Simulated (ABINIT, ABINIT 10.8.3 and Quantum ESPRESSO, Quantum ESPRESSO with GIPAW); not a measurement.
**What the valence ZORA terms do to the shieldings of MgBr2 in space group P-3m1**

Wanted: shieldings of MgBr2 in space group P-3m1 from two unrelated programs, to see how far they agree and what the ZORA terms of the valence add.

Main program and level: ABINIT 10.8.3 and Quantum ESPRESSO with GIPAW; DFT, plane-wave PAW; levels as the steps name them.

The database entry behind the starting cell has ideal inner coordinates that were not refined, so it need not match the best structure at ambient conditions.

### Step 1. The starting structure

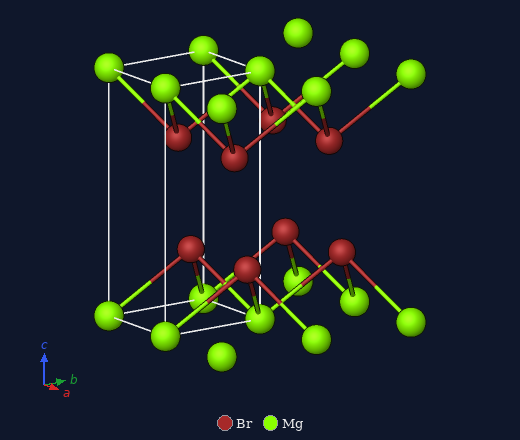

The starting structure, seen slightly off an axis (bromine red, magnesium green). 2×2×1 cells are drawn. Bonds to atoms that aren't drawn are left out. Some periodic images of atoms are drawn too.

### Step 2. GIPAW: ground state

The first road is linear response to a uniform field, which keeps the symmetry and yields every site at once.

A patched development version of Quantum ESPRESSO; PAW files made with ld1.x from the pslibrary 1.0.0 recipes.

File scf.in:

```
&control
  calculation = 'scf'
  prefix = 'x'
  outdir = './tmp/'
  pseudo_dir = './'
/
&system
  ibrav = 0
  nat = 3
  ntyp = 2
  ecutwfc = 65
  ecutrho = 390
  nbnd = 24
/
&electrons
  conv_thr = 1.0d-10
  mixing_beta = 0.7
  electron_maxstep = 100
/
ATOMIC_SPECIES
  Br 79.904 Br.pbe-dn-kjpaw_psl.1.0.0-gipaw.UPF
  Mg 24.305 Mg.pbe-spnl-kjpaw_psl.1.0.0-gipaw.UPF
CELL_PARAMETERS angstrom
  3.81000000 0.00000000 0.00000000
  -1.90500000 3.29955679 0.00000000
  0.00000000 0.00000000 6.26000000
ATOMIC_POSITIONS crystal
  Br 0.66666667 0.33333333 0.75000000
  Br 0.33333333 0.66666667 0.25000000
  Mg 0.00000000 0.00000000 0.00000000
K_POINTS automatic
  7 7 4 0 0 0
```

Command:

```sh
$ mpirun -np 8 pw.x -nk 8 -in scf.in > scf.out
```

Numbers of over 12 decimals in the logs are rounded to 6 here.

What it wrote:

```text
[...]
as large as its charge; the limit is 4.5
     Functions over the limit replaced by smooth ones with the moment of the charge, as mend_augmentation asks: 1
     This moves results (see INPUT_PW). Waves and levels in the save fit builds from 8.0dev_s219 on
     using ibrav=0 with symmetry is DISCOURAGED, use correct ibrav instead

     bravais-lattice index     =            0
     lattice parameter (alat)  =       7.1999  a.u.
     unit-cell volume          =     531.0697 (a.u.)^3
     number of atoms/cell      =            3
     number of atomic types    =            2
     number of electrons       =        44.00
     number of Kohn-Sham states=           24
     kinetic-energy cutoff     =      65.0000  Ry
     charge density cutoff     =     390.0000  Ry
     scf convergence threshold =      1.0E-10
     mixing beta               =       0.7000
     number of iterations used =            8  plain     mixing
     Exchange-correlation= SLA-PW-PBX-PBC
                           (   1   4   3   4   0   0   0)
[...]
Br               17.00    79.90400     Br( 1.00)
     Mg               10.00    24.30500     Mg( 1.00)

     12 Sym. Ops., with inversion, found
[...]
number of k points=    28
[...]
Dense  grid:    69207 G-vectors     FFT dimensions: (  45,  45,  75)

     Smooth grid:    37639 G-vectors     FFT dimensions: (  40,  40,  64)

     Check: negative core charge=   -0.000009

     Initial potential from superposition of free atoms

     starting charge      43.9990, renormalised to      44.0000
     Starting wfcs are   23 atomic +    1 random wfcs

     Self-consistent Calculation

     iteration #  1     ecut=    65.00 Ry     beta= 0.70
     Davidson diagonalization with overlap
     ethr =  1.00E-02,  avg # of iterations =  4.9

     Threshold (ethr) on eigenvalues was too large:
     Diagonalizing with lowered threshold

     Davidson diagonalization with overlap
     ethr =  1.45E-04,  avg # of iterations =  4.5

     total energy              =   -1043.46562723 Ry
     estimated scf accuracy    <       0.05967597 Ry

     iteration #  2     ecut=    65.00 Ry     beta= 0.70
     Davidson diagonalization with overlap
     ethr =  1.36E-04,  avg # of iterations =  2.2

     total energy              =   -1043.47635392 Ry
     estimated scf accuracy    <       0.01850411 Ry

     iteration #  3     ecut=    65.00 Ry     beta= 0.70
[...]
total energy              =   -1043.48114575 Ry
     estimated scf accuracy    <       0.00270135 Ry

[...]
total energy              =   -1043.48178785 Ry
[...]
total energy              =   -1043.48181562 Ry
[...]
total energy              =   -1043.48181663 Ry
[...]
iteration #  7     ecut=    65.00 Ry     beta= 0.70
     Davidson diagonalization with overlap
     ethr =  3.45E-10,  avg # of iterations =  2.1

     total energy              =   -1043.48181668 Ry
     estimated scf accuracy    <          4.8E-09 Ry

     iteration #  8     ecut=    65.00 Ry     beta= 0.70
     Davidson diagonalization with overlap
     ethr =  1.08E-11,  avg # of iterations =  3.3

     The highest empty levels of an scf can be off by 1 eV or more

     End of self-consistent calculation
     [one-electron energies left out]

     highest occupied, lowest unoccupied level (ev):     3.7871    8.0567

!    total energy              =   -1043.48181668 Ry
     total all-electron energy =    -10826.871930 Ry
     estimated scf accuracy    <          7.6E-11 Ry

     The total energy is the sum of the following terms:
     one-electron contribution =    -646.63744374 Ry
     hartree contribution      =     311.42597187 Ry
     xc contribution           =     -78.73883595 Ry
     ewald contribution        =    -327.07369779 Ry
     one-center paw contrib.   =    -302.45781106 Ry

     convergence has been achieved in   8 iterations
[...]
JOB DONE.
```

Wall time 16 s (8 MPI ranks of Arm Neoverse N1, shared host); peak memory 0.92 GiB; 2.1 min of CPU time.

### Step 3. GIPAW: response

File nmr.in:

```
&inputgipaw
  job = 'nmr'
  prefix = 'x'
  tmp_dir = './tmp/'
  restart_mode = 'from_scratch'
  verbosity = 'low'
  q_gipaw = 0.01
  spline_ps = .true.
  conv_threshold = 1.0d-11
  use_nmr_macroscopic_shape = .false.
  pawproj(1) = .true.
  pawproj(2) = .true.
/
```

Command:

```sh
$ mpirun -np 8 gipaw.x -in nmr.in > nmr.out
```

What it wrote:

```text
[banner, memory and clock lines left out]
[a note of our patched build left out]

     Parallelizing q-star over 1 images

     IMPORTANT: XC functional enforced from input :
     Exchange-correlation= PBE
                           (   1   4   3   4   0   0   0)
     Any further DFT definition will be discarded
     Please, verify this is what you really want

     In Br.pbe-dn-kjpaw_psl.1.0.0-gipaw.UPF the largest augmentation function (projectors 1 and 2, L = 0) is 11.1 times
     as large as its charge; the limit is 4.5
     Functions over the limit replaced by smooth ones with the moment of the charge, as in the saved run: 1

     Check: negative core charge=   -0.000009
[...]
WARNING: some symmetry operations do not permute x, y and z, so the susceptibility and the shape term are
     wrong: all shieldings move alike (in wurtzite BN nosym gave 13 and 6 ppm more at 3 and 6 points an axis).
     Run pw.x with nosym, and raise the mesh until the susceptibility stays

     alpha_pv=    148.8363 eV

     spline_ps is .false., expect some extrapolation errors

     q-space interpolation up to    78.00 Rydberg

     GIPAW job: nmr
     NMR macroscopic correction: no
[...]
Computing the magnetic susceptibility     isolve=0    ethr=  0.1000E-10
     Starting from scratch
     k-point #    1 of    28      pool #  1    cpu time:       0.9
[...]
End of magnetic susceptibility calculation

     f-sum rule (1st term):
           -25.1019          0.0000          0.0000
             0.0000        -25.1019          0.0000
             0.0000          0.0000        -25.0965

     f-sum rule (2nd term):
            -0.2208          0.0000         -0.0000
             0.0000         -0.2208         -0.0000
             0.0000          0.0000         -0.2218

     f-sum rule (should be   -25.3177):
           -25.3226          0.0000         -0.0000
             0.0000        -25.3226         -0.0000
             0.0000          0.0000        -25.3184

[... susceptibilities left out ...]
     Contributions to the NMR chemical shifts: -------------------------------

     Macroscopic shape contribution in ppm:                    0.00
             0.0000          0.0000          0.0000
             0.0000          0.0000          0.0000
             0.0000          0.0000          0.0000

     Core contribution in ppm:

     Atom  1  Br  pos: (  0.500000  0.288675  1.232283)  core sigma:        2721.38
     Atom  2  Br  pos: ( -0.000000  0.577350  0.410761)  core sigma:        2721.38
     Atom  3  Mg  pos: (  0.000000  0.000000  0.000000)  core sigma:         412.82

     Bare contribution in ppm:

     Atom  1  Br  pos: (  0.500000  0.288675  1.232283)  bare sigma:          89.86
[...]
Atom  2  Br  pos: ( -0.000000  0.577350  0.410761)  bare sigma:          89.86
[...]
Atom  3  Mg  pos: (  0.000000  0.000000  0.000000)  bare sigma:          93.92
[...]
Diamagnetic contribution in ppm:

     Atom  1  Br  pos: (  0.500000  0.288675  1.232283)  dia sigma:         341.02
[...]
Atom  2  Br  pos: ( -0.000000  0.577350  0.410761)  dia sigma:         341.02
[...]
Atom  3  Mg  pos: (  0.000000  0.000000  0.000000)  dia sigma:         169.04
[...]
Paramagnetic contribution in ppm:

     Atom  1  Br  pos: (  0.500000  0.288675  1.232283)  para sigma:        -366.98
[...]
Atom  2  Br  pos: ( -0.000000  0.577350  0.410761)  para sigma:        -366.98
[...]
Atom  3  Mg  pos: (  0.000000  0.000000  0.000000)  para sigma:         231.18
[...]
Paramagnetic US occ-occ contribution in ppm:

     Atom  1  Br  pos: (  0.500000  0.288675  1.232283)  para_oo sigma:          -4.44
[...]
Atom  2  Br  pos: ( -0.000000  0.577350  0.410761)  para_oo sigma:          -4.44
[...]
Atom  3  Mg  pos: (  0.000000  0.000000  0.000000)  para_oo sigma:          -0.63
[...]
Paramagnetic US L_R Q_R contribution in ppm:

     Atom  1  Br  pos: (  0.500000  0.288675  1.232283)  para_lq sigma:        -536.50
[...]
Atom  2  Br  pos: ( -0.000000  0.577350  0.410761)  para_lq sigma:        -536.50
[...]
Atom  3  Mg  pos: (  0.000000  0.000000  0.000000)  para_lq sigma:        -356.67
[...]
Total NMR chemical shifts in ppm: ---------------------------------------
     (adopting the Simpson convention for anisotropy and asymmetry)-----------

     Atom  1  Br  pos: (  0.500000  0.288675  1.232283)  Total sigma:        2244.34
[...]
Br      1    anisotropy:    -13.98    eta:    0.0000
[...]
Atom  2  Br  pos: ( -0.000000  0.577350  0.410761)  Total sigma:        2244.34
[...]
Atom  3  Mg  pos: (  0.000000  0.000000  0.000000)  Total sigma:         549.66
[...]
Mg      3    anisotropy:     -3.97    eta:    0.0000
[...]
```

Run time: 6.1 min. Hardware: 8 MPI ranks; peak memory 0.62 GiB.

The warning on the susceptibility touches the shape term alone, which is left out here.

[end of part 1 of 2]

[Banner, clock, file and dataset-listing lines were taken out of the logs.]

[Logs are printed without paths, hosts, clocks, repeated set-up lines and the standing remarks that a program may print on its own settings, such as how far it seeks lower states.]

[Hosts, paths, dates, database ids (printed as entryN), source tags and the programs' standing remarks are cut or masked in the printed files.]

[This study's Quantum ESPRESSO runs used a patched development version (8.0dev).]
